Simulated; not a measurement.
# C3H5OSi radical: a spread of methods and bases

Aim: run C3H5OSi radical under a spread of inputs, and see what each costs and gives.

Method: the settings change from run to run; program: unnamed code, Gaussian basis.

### 1 The molecule

The structure was relaxed beforehand with PBE0-D4 in a triple-zeta def2 set.

SMILES `C#C[SiH]OC`, 10 atoms, charge 0, spin multiplicity 2.

Atoms are counted from 1 here; the program's logs count them from 0.

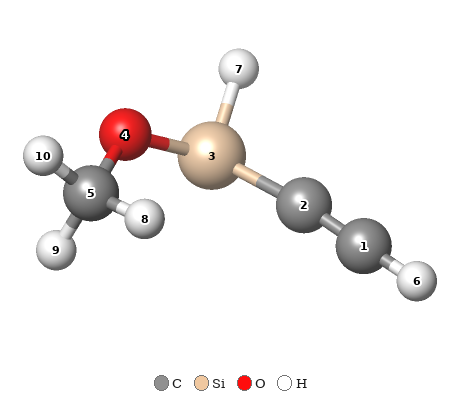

The structure; carbon grey, silicon light orange, oxygen red, hydrogen white; atoms are numbered from 1 in the order of the file.

### 2 CAM-B3LYP/STO-3G

Set apart from the defaults: multiplicity 4.

Contents of in.yaml:

```yaml
crystal:
  periodic: [false, false, false]
  atoms:
    - {symbol: C, position_ang: [-0.838816, -2.331697, 0.733002]}
    - {symbol: C, position_ang: [0.023801, -1.487197, 0.650463]}
    - {symbol: Si, position_ang: [1.377447, -0.312281, 0.347750]}
    - {symbol: O, position_ang: [0.809265, 1.187104, 0.009436]}
    - {symbol: C, position_ang: [-0.269496, 1.469624, -0.854536]}
    - {symbol: H, position_ang: [-1.599734, -3.073292, 0.821105]}
    - {symbol: H, position_ang: [2.247441, -0.177346, 1.541732]}
    - {symbol: H, position_ang: [-1.138105, 0.843813, -0.626714]}
    - {symbol: H, position_ang: [0.013750, 1.313077, -1.900188]}
    - {symbol: H, position_ang: [-0.542353, 2.516996, -0.719149]}
basis:
  gaussian: {orbitals: STO-3G}
magnetization: {spin_polarized: true, initial_magnetization: 3}
hamiltonian: {xc: {name: CAM-B3LYP}}
output: {forces: true}
```

On the command line:

```
dft run in.yaml --threads 4 --pin off --events-out ev --progress --plain --max-ram 10444MiB
```

Output, shortened:

```text
Functional definition: CAM-B3LYP
  name "CAM-B3LYP"
  cite "Yanai, Tew & Handy, Chem. Phys. Lett. 393, 51 (2004) doi:10.1016/j.cplett.2004.06.011"
  cite "Iikura, Tsuneda, Yanai & Hirao, J. Chem. Phys. 115, 3540 (2001) doi:10.1063/1.1383587"
  cite "Becke, Phys. Rev. A 38, 3098 (1988) doi:10.1103/PhysRevA.38.3098"
  cite "Lee, Yang & Parr, Phys. Rev. B 37, 785 (1988) doi:10.1103/PhysRevB.37.785"
  cite "Vosko, Wilk & Nusair, Can. J. Phys. 58, 1200 (1980) doi:10.1139/p80-159"
[...]
  # Exact exchange under (alpha + beta erf(omega r))/r, Becke's under what is left of 1/r.
[...]
442 factors; integrals over basis functions are off by at most 3.0e-5 eV
178 factors; integrals over basis functions are off by at most 2.2e-6 eV
[...]
mean field -12945.34766275 eV, -475.7327519344 hartree, gradient 9.8e-6 eV, S^2 3.758891; 2 other end points of the search recorded, 0 dependent functions left out
[...]
reference -12945.34776148 eV, -475.7327555624 hartree; 24, 21 occupied and 10, 13 virtual orbitals, 442 factors
Total energy: -12945.34776148 eV, -475.7327555624 hartree
Atom 0 at    -0.838816    -2.331697     0.733002 Å, force   -10.825728   -10.432247     1.043254 eV/Å
Atom 1 at     0.023801    -1.487197     0.650463 Å, force    11.652893    11.287318    -1.039509 eV/Å
Atom 2 at     1.377447    -0.312281     0.347750 Å, force     0.309176    -2.900146     0.161833 eV/Å
Atom 3 at     0.809265     1.187104     0.009436 Å, force     0.831208     2.170084     1.152109 eV/Å
Atom 4 at    -0.269496     1.469624    -0.854536 Å, force    -0.129590    -0.555870    -0.131859 eV/Å
Atom 5 at    -1.599734    -3.073292     0.821105 Å, force    -0.166091    -0.215815     0.017158 eV/Å
Atom 6 at     2.247441    -0.177346     1.541732 Å, force    -0.683104     0.317942    -0.418750 eV/Å
Atom 7 at    -1.138105     0.843813    -0.626714 Å, force    -0.666300    -0.262426    -0.086597 eV/Å
Atom 8 at     0.013750     1.313077    -1.900188 Å, force    -0.074543    -0.016237    -0.684689 eV/Å
Atom 9 at    -0.542353     2.516996    -0.719149 Å, force    -0.247920     0.607396    -0.012949 eV/Å
Dipole moment:    -0.089829    -0.033705    -0.193503 e Å
```

Wall time 1.1 s (4 threads of Arm Neoverse V2, shared host).

Largest force 16.257 eV/Å, dipole 1.04 D, ⟨S²⟩ 3.759.

### 3 B2GP-PLYP/aug-cc-pVDZ

This run has charge -1, multiplicity 1, a point charge of 1.00 e beside it.

in.yaml, as its differences from that of step 2:

```diff
@@ -14,5 +14,4 @@
 basis:
-  gaussian: {orbitals: STO-3G}
-magnetization: {spin_polarized: true, initial_magnetization: 3}
-hamiltonian: {xc: {name: CAM-B3LYP}}
-output: {forces: true}
+  gaussian: {orbitals: aug-cc-pVDZ, point_charges: [{charge: 1.00, position_ang: [5.228, -0.222, -0.261]}]}
+total_charge: -1
+hamiltonian: {xc: {name: B2GP-PLYP}}
```

Same command.

Output, shortened:

```text
Functional definition: B2GP-PLYP
  name "B2GP-PLYP"
  cite "Karton, Tarnopolsky, Lamère, Schatz & Martin, J. Phys. Chem. A 112, 12868 (2008) doi:10.1021/jp801805p"
  cite "Becke, Phys. Rev. A 38, 3098 (1988) doi:10.1103/PhysRevA.38.3098"
  cite "Lee, Yang & Parr, Phys. Rev. B 37, 785 (1988) doi:10.1103/PhysRevB.37.785"
[...]
1636 factors; integrals over basis functions are off by at most 7.9e-4 eV
[...]
a density is far from that of the atoms, so the factors are made again for it
1673 factors; integrals over basis functions are off by at most 7.9e-4 eV
[...]
mean field -13101.70454670 eV, -481.4787614368 hartree, gradient 3.0e-6 eV, S^2 0.000000; 1 other end points of the search recorded, 0 dependent functions left out; unrestricted orbitals would lower it
9 core orbitals not correlated: weight in the atoms' cores, before any rotation towards them, 1.000 or more for the frozen orbitals, at most 0.000 for the correlated occupied ones
reference -13101.70472029 eV, -481.4787678162 hartree; 14, 14 occupied and 141, 141 virtual orbitals, 1673 factors
second order -23.05792051 eV of doubles, -0.00000000 eV of singles
Total energy: -13110.00557167 eV, -481.7838184781 hartree
```

Run time: 6.5 s. Hardware: 4 threads of Arm Neoverse V2, shared host; peak memory 0.45 GiB.

### 4 B2GP-PLYP/def2-mTZVP

This run has the search for lower states set to light.

in.yaml, as its differences from that of step 3:

```diff
@@ -14,4 +14,6 @@
 basis:
-  gaussian: {orbitals: aug-cc-pVDZ, point_charges: [{charge: 1.00, position_ang: [5.228, -0.222, -0.261]}]}
-total_charge: -1
+  gaussian: {orbitals: def2-mTZVP}
+magnetization: {spin_polarized: true, initial_magnetization: 1}
 hamiltonian: {xc: {name: B2GP-PLYP}}
+scf: {lower_state_search: light}
+output: {forces: true}
```

The command is unchanged.

Output, shortened:

```text
Functional definition: B2GP-PLYP
  name "B2GP-PLYP"
  cite "Karton, Tarnopolsky, Lamère, Schatz & Martin, J. Phys. Chem. A 112, 12868 (2008) doi:10.1021/jp801805p"
  cite "Becke, Phys. Rev. A 38, 3098 (1988) doi:10.1103/PhysRevA.38.3098"
  cite "Lee, Yang & Parr, Phys. Rev. B 37, 785 (1988) doi:10.1103/PhysRevB.37.785"
[...]
1102 factors; integrals over basis functions are off by at most 1.1e-3 eV
[...]
mean field -13097.77832517 eV, -481.3344754569 hartree, gradient 6.3e-6 eV, S^2 0.761405; 0 other end points of the search recorded, 0 dependent functions left out
9 core orbitals not correlated: weight in the atoms' cores, before any rotation towards them, 1.000 or more for the frozen orbitals, at most 0.000 for the correlated occupied ones
reference -13097.77845734 eV, -481.3344803142 hartree; 14, 13 occupied and 95, 96 virtual orbitals, 1102 factors
[...]
Atom 0 at    -0.838816    -2.331697     0.733002 Å, force    -0.336968    -0.339038     0.002464 eV/Å
Atom 1 at     0.023801    -1.487197     0.650463 Å, force     0.037389     0.057573     0.041363 eV/Å
Atom 2 at     1.377447    -0.312281     0.347750 Å, force     0.440143    -0.132794     0.112471 eV/Å
Atom 3 at     0.809265     1.187104     0.009436 Å, force     0.138395     0.192127     0.201504 eV/Å
Atom 4 at    -0.269496     1.469624    -0.854536 Å, force    -0.440875     0.154231    -0.375431 eV/Å
Atom 5 at    -1.599734    -3.073292     0.821105 Å, force     0.106203     0.117509     0.008623 eV/Å
Atom 6 at     2.247441    -0.177346     1.541732 Å, force    -0.079860    -0.013591    -0.095157 eV/Å
Atom 7 at    -1.138105     0.843813    -0.626714 Å, force     0.130283     0.103318    -0.026306 eV/Å
Atom 8 at     0.013750     1.313077    -1.900188 Å, force    -0.039419     0.020289     0.151054 eV/Å
Atom 9 at    -0.542353     2.516996    -0.719149 Å, force     0.044709    -0.159623    -0.020584 eV/Å
Dipole moment:    -0.290181    -0.101764    -0.175802 e Å
```

Wall time 7 s (4 threads of Arm Neoverse V2, shared host); peak memory 0.47 GiB.

Largest force 0.599 eV/Å, dipole 1.70 D, ⟨S²⟩ 0.761.

### 5 BHLYP/STO-3G

Options: density fitting with cc-pVTZ-jkfit.

in.yaml, as its differences from that of step 4:

```diff
@@ -14,6 +14,4 @@
 basis:
-  gaussian: {orbitals: def2-mTZVP}
+  gaussian: {orbitals: STO-3G, fitting: {mean_field: cc-pVTZ-jkfit}}
 magnetization: {spin_polarized: true, initial_magnetization: 1}
-hamiltonian: {xc: {name: B2GP-PLYP}}
-scf: {lower_state_search: light}
-output: {forces: true}
+hamiltonian: {xc: {name: BHLYP}}
```

The command is unchanged.

Output:

```text
Functional definition: BHLYP
  name "BHLYP"
  cite "Becke, J. Chem. Phys. 98, 1372 (1993) doi:10.1063/1.464304"
  cite "Becke, Phys. Rev. A 38, 3098 (1988) doi:10.1103/PhysRevA.38.3098"
  cite "Lee, Yang & Parr, Phys. Rev. B 37, 785 (1988) doi:10.1103/PhysRevB.37.785"
  parameter a = 0.5
  exchange = (1 - a)*b88_x + a*exact_x
  correlation = lyp_c
587 factors; integrals over basis functions are off by at most 8.5e-4 eV
mean field evaluation 1: about -12951.1030 eV, gradient 1.5e1 eV
mean field evaluation 2: about -12952.0202 eV, gradient 1.1e1 eV
mean field evaluation 4: about -12952.7579 eV, gradient 1.2e0 eV
mean field evaluation 8: about -12952.7652 eV, gradient 6.9e-2 eV
mean field evaluation 16: about -12952.7656 eV, gradient 3.6e-4 eV
mean field -12952.76560137 eV, -476.0053561504 hartree, gradient 2.4e-5 eV, S^2 0.757688; 0 other end points of the search recorded, 0 dependent functions left out
reference -12952.76574045 eV, -476.0053612617 hartree; 23, 22 occupied and 11, 12 virtual orbitals, 587 factors
Total energy: -12952.76574045 eV, -476.0053612617 hartree
```

It took 0.55 s on 4 threads of Arm Neoverse V2, shared host.

⟨S²⟩ 0.758.

### 6 wB97M-V/aug-cc-pVDZ

This run has charge +1, multiplicity 1.

in.yaml, as its differences from that of step 5:

```diff
@@ -14,4 +14,4 @@
 basis:
-  gaussian: {orbitals: STO-3G, fitting: {mean_field: cc-pVTZ-jkfit}}
-magnetization: {spin_polarized: true, initial_magnetization: 1}
-hamiltonian: {xc: {name: BHLYP}}
+  gaussian: {orbitals: aug-cc-pVDZ}
+total_charge: 1
+hamiltonian: {xc: {name: wB97M-V}}
```

The command is unchanged.

Output, shortened:

```text
Functional definition: wB97M-V
  name "wB97M-V"
  cite "Mardirossian & Head-Gordon, J. Chem. Phys. 144, 214110 (2016) doi:10.1063/1.4952647"
  cite "Becke, J. Chem. Phys. 107, 8554 (1997) doi:10.1063/1.475007"
  cite "Vydrov & Van Voorhis, J. Chem. Phys. 133, 244103 (2010) doi:10.1063/1.3521275"
  # Of w^i u^j: cxij and so on, Table III.
[...]
  gx(w, u) = 1 - cx + cx01*u + cx10*w
  gss(w, u) = css00 + css04*u^4 + css10*w + css20*w^2 + css43*w^4*u^3
  gos(w, u) = cos00 + cos10*w + (cos20 + cos21*u)*w^2 + (cos60 + cos61*u)*w^6
[...]
      + integral(e_c_pw_mod_opposite_spin*gos(b97_w_opposite, b97_u_opposite)) + vv10(b, c)
1502 factors; their error is unknown
707 factors; integrals over basis functions are off by at most 4.4e-6 eV
[...]
mean field -13104.72198731 eV, -481.5896503339 hartree, gradient 4.8e-5 eV, S^2 0.000000; 0 other end points of the search recorded, 0 dependent functions left out
reference -13104.72206946 eV, -481.5896533530 hartree; 22, 22 occupied and 142, 142 virtual orbitals, 1502 factors
Total energy: -13104.72206946 eV, -481.5896533530 hartree
```

It took 6 s on 4 threads of Arm Neoverse V2, shared host; peak memory 0.48 GiB.

(Part 1 of 2 ends here.)
